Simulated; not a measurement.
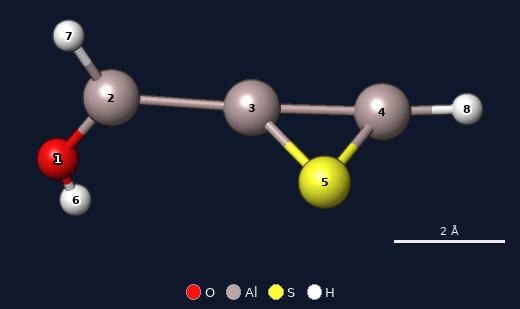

Fig. 1: The structure as given in the input (ball-and-stick view, seen at a tilt; atoms are numbered from 1 in the order of the input). Sticks mark near contacts. Bond lengths as drawn: Al–Al 2.41 to 2.59 Å, Al–H 1.58 Å, Al–O 1.70 Å, Al–S 2.21 to 2.24 Å and H–O 0.96 Å.

## Run report: Al$_{3}$H$_{3}$SO, molecular dynamics (part 1 of 2)

- system: Al$_{3}$H$_{3}$SO
- method: RKS PBE/6-31G*

The geometry comes from this level: PBE0-D4/def2-TZVP. Figures and captions count atoms from 1; the log counts them from 0 in places.

Input:
```yaml
crystal:
  periodic: [false, false, false]
  atoms:
    - {symbol: O, position_ang: [0.084242, 2.912472, 0.883029]}
    - {symbol: Al, position_ang: [0.460761, 1.914388, -0.438496]}
    - {symbol: Al, position_ang: [-0.124237, -0.605363, -0.364018]}
    - {symbol: Al, position_ang: [-0.811504, -2.915795, -0.368175]}
    - {symbol: S, position_ang: [1.030583, -2.234423, 0.640144]}
    - {symbol: H, position_ang: [-0.296028, 2.604967, 1.703723]}
    - {symbol: H, position_ang: [1.121587, 2.659852, -1.670672]}
    - {symbol: H, position_ang: [-1.373304, -4.393197, -0.441437]}
basis:
  gaussian: {orbitals: "6-31G*"}
hamiltonian: {xc: {name: PBE}}
md: {timestep: 0.5 fs, n_steps: 30, ensemble: nve, temperature: 1500, initial_velocities: maxwell_boltzmann, seed: 941}
```

Machine: 2 threads of Arm Neoverse V1, 23 GiB of memory available, shared host.

Run as:
```bash
dft run in.yaml --threads 2 --pin off --events-out ev --progress --plain --max-ram 4352MiB
```

What the program printed:
```
Functional definition: PBE
  name "PBE"
  cite "Perdew, Burke & Ernzerhof, Phys. Rev. Lett. 77, 3865 (1996) doi:10.1103/PhysRevLett.77.3865"
  parent pbe
  parameter kappa = 0.804
  parameter beta = 0.06672455060314922
  exchange = pbe_x(kappa = kappa, mu = beta*pi^2/3)
  correlation = pbe_c(beta = beta)
1089 factors; their error is unknown
mean field evaluation 1: about -32695.8111 eV, gradient 6.5e1 eV
mean field evaluation 2: about -32571.4886 eV, gradient 1.9e2 eV
mean field evaluation 4: about -32702.8915 eV, gradient 2.1e1 eV
mean field evaluation 8: about -32704.6629 eV, gradient 5.8e-1 eV
mean field evaluation 16: about -32704.6264 eV, gradient 2.7e-3 eV
mean field -32704.62639171 eV, -1201.8728519035 hartree, gradient 4.4e-5 eV, S^2 0.000000; 0 other end points of the search recorded, 0 dependent functions left out
the calculation of the forces begins
reference -32704.62644779 eV, -1201.8728539641 hartree; 33, 33 occupied and 64, 64 virtual orbitals, 1089 factors
md step     0: t =     0.00 fs  T =  1500.0 K  F+E_penalty+E_count = -32704.62639171 eV  E_kin = 1.163340 eV  conserved = -32703.46305172 eV  (29 SCF iters)
these checks for a lower state are left out or cut short: starts, cluster_reference, orbital_swaps, neighbouring_geometries, increment
1089 factors; their error is unknown
mean field -32704.62638337 eV, -1201.8728515969 hartree, gradient 1.2e-5 eV, S^2 0.000000; 0 other end points of the search recorded, 0 dependent functions left out
the calculation of the forces begins
reference -32704.62643950 eV, -1201.8728536597 hartree; 33, 33 occupied and 64, 64 virtual orbitals, 1089 factors
md step     1: t =     0.50 fs  T =  1499.7 K  F+E_penalty+E_count = -32704.62638337 eV  E_kin = 1.163097 eV  conserved = -32703.46328652 eV  (29 SCF iters)
[... from here on the SCF iterations and repeated set-up lines of each step are left out, up to the last step ...]
md step     2: t =     1.00 fs  T =  1474.3 K  F+E_penalty+E_count = -32704.60664017 eV  E_kin = 1.143388 eV  conserved = -32703.46325249 eV  (29 SCF iters)
md step     3: t =     1.50 fs  T =  1424.8 K  F+E_penalty+E_count = -32704.56796893 eV  E_kin = 1.105038 eV  conserved = -32703.46293044 eV  (29 SCF iters)
md step     4: t =     2.00 fs  T =  1358.0 K  F+E_penalty+E_count = -32704.51563058 eV  E_kin = 1.053196 eV  conserved = -32703.46243490 eV  (28 SCF iters)
md step     5: t =     2.50 fs  T =  1283.8 K  F+E_penalty+E_count = -32704.45760436 eV  E_kin = 0.995684 eV  conserved = -32703.46192005 eV  (28 SCF iters)
md step     6: t =     3.00 fs  T =  1212.9 K  F+E_penalty+E_count = -32704.40218408 eV  E_kin = 0.940673 eV  conserved = -32703.46151058 eV  (28 SCF iters)
md step     7: t =     3.50 fs  T =  1153.6 K  F+E_penalty+E_count = -32704.35596636 eV  E_kin = 0.894687 eV  conserved = -32703.46127947 eV  (28 SCF iters)
md step     8: t =     4.00 fs  T =  1110.6 K  F+E_penalty+E_count = -32704.32262064 eV  E_kin = 0.861365 eV  conserved = -32703.46125613 eV  (30 SCF iters)
md step     9: t =     4.50 fs  T =  1084.4 K  F+E_penalty+E_count = -32704.30240907 eV  E_kin = 0.840982 eV  conserved = -32703.46142679 eV  (29 SCF iters)
md step    10: t =     5.00 fs  T =  1071.1 K  F+E_penalty+E_count = -32704.29240926 eV  E_kin = 0.830676 eV  conserved = -32703.46173375 eV  (29 SCF iters)
md step    11: t =     5.50 fs  T =  1064.3 K  F+E_penalty+E_count = -32704.28748840 eV  E_kin = 0.825424 eV  conserved = -32703.46206406 eV  (30 SCF iters)
md step    12: t =     6.00 fs  T =  1057.2 K  F+E_penalty+E_count = -32704.28214769 eV  E_kin = 0.819891 eV  conserved = -32703.46225660 eV  (29 SCF iters)
md step    13: t =     6.50 fs  T =  1045.5 K  F+E_penalty+E_count = -32704.27304873 eV  E_kin = 0.810885 eV  conserved = -32703.46216392 eV  (30 SCF iters)
md step    14: t =     7.00 fs  T =  1030.8 K  F+E_penalty+E_count = -32704.26122299 eV  E_kin = 0.799450 eV  conserved = -32703.46177271 eV  (28 SCF iters)
md step    15: t =     7.50 fs  T =  1019.7 K  F+E_penalty+E_count = -32704.25215660 eV  E_kin = 0.790853 eV  conserved = -32703.46130371 eV  (28 SCF iters)
md step    16: t =     8.00 fs  T =  1020.4 K  F+E_penalty+E_count = -32704.25248099 eV  E_kin = 0.791366 eV  conserved = -32703.46111478 eV  (29 SCF iters)
md step    17: t =     8.50 fs  T =  1035.9 K  F+E_penalty+E_count = -32704.26479611 eV  E_kin = 0.803387 eV  conserved = -32703.46140899 eV  (29 SCF iters)
md step    18: t =     9.00 fs  T =  1060.8 K  F+E_penalty+E_count = -32704.28477364 eV  E_kin = 0.822734 eV  conserved = -32703.46203932 eV  (29 SCF iters)
md step    19: t =     9.50 fs  T =  1083.8 K  F+E_penalty+E_count = -32704.30323978 eV  E_kin = 0.840587 eV  conserved = -32703.46265242 eV  (29 SCF iters)
md step    20: t =    10.00 fs  T =  1093.8 K  F+E_penalty+E_count = -32704.31127587 eV  E_kin = 0.848287 eV  conserved = -32703.46298858 eV  (30 SCF iters)
md step    21: t =    10.50 fs  T =  1084.5 K  F+E_penalty+E_count = -32704.30413315 eV  E_kin = 0.841122 eV  conserved = -32703.46301067 eV  (29 SCF iters)
md step    22: t =    11.00 fs  T =  1056.2 K  F+E_penalty+E_count = -32704.28194459 eV  E_kin = 0.819118 eV  conserved = -32703.46282673 eV  (29 SCF iters)
md step    23: t =    11.50 fs  T =  1013.0 K  F+E_penalty+E_count = -32704.24818857 eV  E_kin = 0.785628 eV  conserved = -32703.46256008 eV  (29 SCF iters)
md step    24: t =    12.00 fs  T =   961.2 K  F+E_penalty+E_count = -32704.20774394 eV  E_kin = 0.745455 eV  conserved = -32703.46228901 eV  (29 SCF iters)
md step    25: t =    12.50 fs  T =   907.1 K  F+E_penalty+E_count = -32704.16555395 eV  E_kin = 0.703507 eV  conserved = -32703.46204681 eV  (29 SCF iters)
md step    26: t =    13.00 fs  T =   856.3 K  F+E_penalty+E_count = -32704.12597372 eV  E_kin = 0.664125 eV  conserved = -32703.46184867 eV  (28 SCF iters)
md step    27: t =    13.50 fs  T =   813.3 K  F+E_penalty+E_count = -32704.09244009 eV  E_kin = 0.630728 eV  conserved = -32703.46171169 eV  (29 SCF iters)
md step    28: t =    14.00 fs  T =   780.8 K  F+E_penalty+E_count = -32704.06718912 eV  E_kin = 0.605536 eV  conserved = -32703.46165317 eV  (28 SCF iters)
md step    29: t =    14.50 fs  T =   760.0 K  F+E_penalty+E_count = -32704.05110653 eV  E_kin = 0.589452 eV  conserved = -32703.46165418 eV  (29 SCF iters)
these checks for a lower state are left out or cut short: starts, cluster_reference, orbital_swaps, neighbouring_geometries, increment
1089 factors; their error is unknown
mean field -32704.04414559 eV, -1201.8514547530 hartree, gradient 2.3e-5 eV, S^2 0.000000; 0 other end points of the search recorded, 0 dependent functions left out
the calculation of the forces begins
reference -32704.04420112 eV, -1201.8514567937 hartree; 33, 33 occupied and 64, 64 virtual orbitals, 1089 factors
1089 factors; their error is unknown
mean field evaluation 256: about -32551.5272 eV, gradient 1.8e2 eV
mean field -32704.04414559 eV, -1201.8514547530 hartree, gradient 2.3e-5 eV, S^2 0.000000; 1 other end points of the search recorded, 0 dependent functions left out
the calculation of the forces begins
reference -32704.04420112 eV, -1201.8514567937 hartree; 33, 33 occupied and 64, 64 virtual orbitals, 1089 factors
md step    30: t =    15.00 fs  T =   751.1 K  F+E_penalty+E_count = -32704.04414559 eV  E_kin = 0.582503 eV  conserved = -32703.46164228 eV  (31 SCF iters)
```

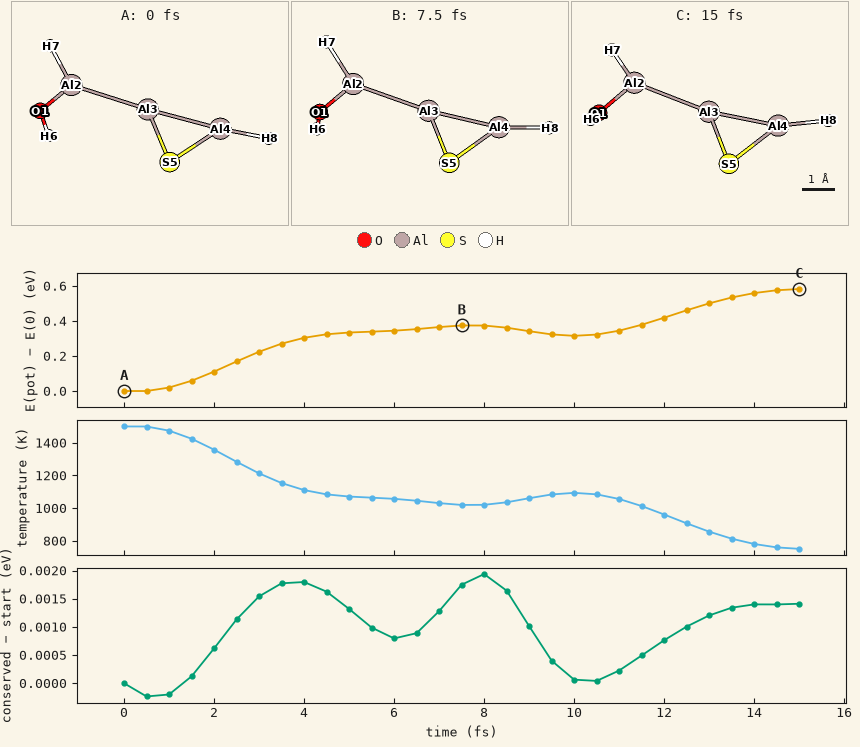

Fig. 2: Frames of the molecular dynamics (ball-and-stick, seen at a tilt) above the curves, on which the letters mark them. The trajectory kept here has 31 frames over 15 fs. The temperature starts at 1500 K, ranges from 751 to 1500 K and averages 956 K over the second half. The potential energy ends 0.582 eV above its first value. The conserved quantity stays within 0.0022 eV. After an unweighted best fit of the last frame on the first, the root-mean-square displacement is 0.33 Å, and H6 has moved furthest (0.67 Å).

```
Total energy: -32704.04420112 eV, -1201.8514567937 hartree
Atom 0 at     0.228537     2.878200     0.917447 Å, force     0.234429    -0.507960    -0.929800 eV/Å
Atom 1 at     0.386684     1.859198    -0.513799 Å, force    -1.217925    -0.357308     3.173493 eV/Å
Atom 2 at    -0.226958    -0.624037    -0.259148 Å, force     0.253270     1.307284    -0.071695 eV/Å
Atom 3 at    -0.742433    -2.852081    -0.458654 Å, force    -0.578537    -1.266885    -0.356854 eV/Å
Atom 4 at     1.053813    -2.235668     0.695227 Å, force     0.046717    -0.148111     0.021311 eV/Å
Atom 5 at    -0.398507     3.371656     1.456521 Å, force    -0.199194    -0.100034     0.072880 eV/Å
Atom 6 at     1.099074     2.582791    -1.548079 Å, force     1.272748     1.138778    -2.135487 eV/Å
Atom 7 at    -1.393821    -4.227581    -0.984641 Å, force     0.188492    -0.065765     0.226152 eV/Å
Dipole moment:    -0.523006     0.258919    -0.119841 e Å
```

Trajectory as extended XYZ (Å, eV, eV/Å), 31 frames, from step=0 to step=30:
```
8
Properties=species:S:1:pos:R:3:forces:R:3 step=0 time_fs=0.0 energy=-32704.62639 temperature=1500.0
O     0.0842    2.9125    0.8830    0.1950   0.8873  -0.1401
Al    0.4608    1.9144   -0.4385    0.0721  -0.6159  -0.3797
Al   -0.1242   -0.6054   -0.3640   -0.1665   0.3343  -0.2015
Al   -0.8115   -2.9158   -0.3682   -0.2967   0.0072  -0.1841
S     1.0306   -2.2344    0.6401    0.5071  -0.1937   0.3470
H    -0.2960    2.6050    1.7037   -0.3441  -0.3198   0.7230
H     1.1216    2.6599   -1.6707    0.0917   0.1476  -0.1747
H    -1.3733   -4.3932   -0.4414   -0.0586  -0.2470   0.0101
8
Properties=species:S:1:pos:R:3:forces:R:3 step=1 time_fs=0.5 energy=-32704.62638 temperature=1499.7
O     0.0897    2.9105    0.8831    0.0025   0.7495   0.2708
Al    0.4577    1.9119   -0.4404    0.2200  -0.4198  -0.6092
Al   -0.1276   -0.6071   -0.3602   -0.1590   0.3911  -0.2174
Al   -0.8085   -2.9129   -0.3708   -0.2992   0.0271  -0.1911
S     1.0308   -2.2342    0.6416    0.5181  -0.2012   0.3549
H    -0.3104    2.6378    1.7177   -0.1273  -0.1853   0.2445
H     1.1371    2.6761   -1.6922   -0.0777  -0.0463   0.1353
H    -1.3757   -4.3817   -0.4632   -0.0774  -0.3150   0.0122
8
Properties=species:S:1:pos:R:3:forces:R:3 step=2 time_fs=1.0 energy=-32704.60664 temperature=1474.3
O     0.0951    2.9087    0.8832   -0.2402   0.6254   0.7579
Al    0.4546    1.9094   -0.4423    0.3472  -0.2427  -0.7959
Al   -0.1310   -0.6088   -0.3564   -0.1507   0.4474  -0.2319
Al   -0.8055   -2.9101   -0.3734   -0.3049   0.0341  -0.1971
S     1.0311   -2.2340    0.6431    0.5275  -0.2082   0.3615
H    -0.3251    2.6703    1.7322    0.1398  -0.0683  -0.3090
H     1.1524    2.6923   -1.7134   -0.2264  -0.2169   0.4010
H    -1.3782   -4.3709   -0.4849   -0.0923  -0.3709   0.0136
8
Properties=species:S:1:pos:R:3:forces:R:3 step=3 time_fs=1.5 energy=-32704.56797 temperature=1424.8
O     0.1004    2.9070    0.8834   -0.4910   0.5406   1.2310
Al    0.4516    1.9068   -0.4443    0.4527  -0.0835  -0.9390
Al   -0.1344   -0.6104   -0.3526   -0.1414   0.5033  -0.2446
Al   -0.8026   -2.9072   -0.3761   -0.3149   0.0258  -0.2029
S     1.0314   -2.2339    0.6446    0.5353  -0.2145   0.3670
H    -0.3394    2.7025    1.7460    0.4148   0.0038  -0.8484
H     1.1672    2.7080   -1.7337   -0.3535  -0.3633   0.6220
H    -1.3809   -4.3610   -0.5065   -0.1020  -0.4122   0.0148
8
Properties=species:S:1:pos:R:3:forces:R:3 step=4 time_fs=2.0 energy=-32704.51563 temperature=1358.0
O     0.1058    2.9053    0.8838   -0.7154   0.5006   1.6245
Al    0.4486    1.9043   -0.4464    0.5375   0.0605  -1.0400
Al   -0.1378   -0.6121   -0.3489   -0.1313   0.5586  -0.2555
Al   -0.7996   -2.9044   -0.3787   -0.3301   0.0007  -0.2091
S     1.0318   -2.2337    0.6462    0.5414  -0.2202   0.3713
H    -0.3528    2.7348    1.7578    0.6633   0.0235  -1.3091
H     1.1811    2.7228   -1.7525   -0.4597  -0.4864   0.8013
H    -1.3839   -4.3521   -0.5281   -0.1058  -0.4373   0.0166
8
Properties=species:S:1:pos:R:3:forces:R:3 step=5 time_fs=2.5 energy=-32704.45760 temperature=1283.8
O     0.1109    2.9037    0.8844   -0.8906   0.4978   1.9001
Al    0.4457    1.9017   -0.4486    0.6035   0.1928  -1.1020
Al   -0.1412   -0.6136   -0.3451   -0.1203   0.6133  -0.2644
Al   -0.7967   -2.9015   -0.3814   -0.3509  -0.0419  -0.2164
S     1.0322   -2.2336    0.6478    0.5458  -0.2253   0.3743
H    -0.3645    2.7672    1.7664    0.8622  -0.0029  -1.6544
H     1.1939    2.7364   -1.7693   -0.5467  -0.5885   0.9432
H    -1.3872   -4.3442   -0.5497   -0.1029  -0.4452   0.0197
8
Properties=species:S:1:pos:R:3:forces:R:3 step=6 time_fs=3.0 energy=-32704.40218 temperature=1212.9
O     0.1160    2.9022    0.8854   -1.0031   0.5187   2.0404
Al    0.4428    1.8992   -0.4509    0.6529   0.3168  -1.1286
Al   -0.1447   -0.6151   -0.3414   -0.1086   0.6673  -0.2713
Al   -0.7939   -2.8986   -0.3841   -0.3777  -0.1020  -0.2254
S     1.0326   -2.2334    0.6494    0.5485  -0.2296   0.3760
H    -0.3742    2.7995    1.7711    0.9979  -0.0630  -1.8680
H     1.2054    2.7486   -1.7839   -0.6167  -0.6720   1.0523
H    -1.3907   -4.3374   -0.5713   -0.0932  -0.4362   0.0246
8
Properties=species:S:1:pos:R:3:forces:R:3 step=7 time_fs=3.5 energy=-32704.35597 temperature=1153.6
O     0.1209    2.9008    0.8866   -1.0452   0.5487   2.0393
Al    0.4400    1.8967   -0.4533    0.6882   0.4350  -1.1236
Al   -0.1481   -0.6166   -0.3378   -0.0960   0.7208  -0.2763
Al   -0.7911   -2.8958   -0.3869   -0.4101  -0.1785  -0.2367
S     1.0331   -2.2333    0.6510    0.5494  -0.2332   0.3764
H    -0.3815    2.8317    1.7713    1.0624  -0.1425  -1.9446
H     1.2154    2.7592   -1.7960   -0.6718  -0.7392   1.1334
H    -1.3944   -4.3317   -0.5928   -0.0768  -0.4110   0.0321
8
Properties=species:S:1:pos:R:3:forces:R:3 step=8 time_fs=4.0 energy=-32704.32262 temperature=1110.6
O     0.1257    2.8995    0.8881   -1.0111   0.5738   1.8953
Al    0.4372    1.8942   -0.4557    0.7116   0.5493  -1.0908
Al   -0.1516   -0.6179   -0.3341   -0.0828   0.7735  -0.2793
Al   -0.7883   -2.8930   -0.3896   -0.4476  -0.2694  -0.2505
S     1.0336   -2.2332    0.6527    0.5485  -0.2362   0.3754
H    -0.3863    2.8635    1.7668    1.0496  -0.2271  -1.8828
H     1.2239    2.7681   -1.8054   -0.7139  -0.7923   1.1904
H    -1.3983   -4.3269   -0.6142   -0.0541  -0.3715   0.0422
```

Time and hardware: the run behind this (8 atoms in its input) took 63 s of wall time on 2 threads of Arm Neoverse V1. The machine was shared with other jobs. The program was a development build.
